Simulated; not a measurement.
# YN seen along its three axes

YN, hexagonal, space group P6₃/mmc (No. 194), a = 3.990 Å and c = 4.865 Å. The picture shows the structure after relaxing cell and atoms with PBEsol.

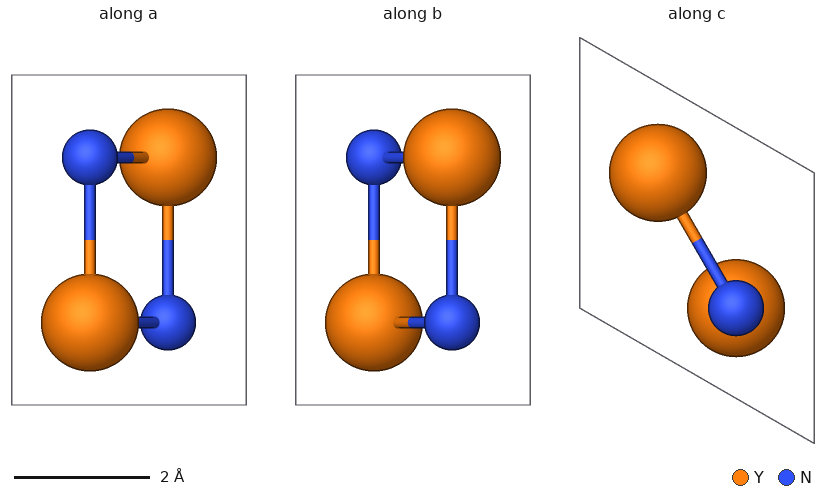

Down c the outline of the cell is a rhombus with angles of 60° and 120°, 3.99 Å on a side. The other two views show the cell's height c = 4.87 Å.

Atoms that lie behind one another merge in such a view: the 4 balls drawn show at 4 places down a, 4 places down b and 2 places down c.

This is not the usual form of YN, which has the space group Fm3̄m.

Measured cost: 25 s on 4 threads of Arm Neoverse N1, overloaded host (cell relaxation, PBEsol, YN, 4 atoms, k-mesh 6×6×6, cutoff 1142.9 eV).
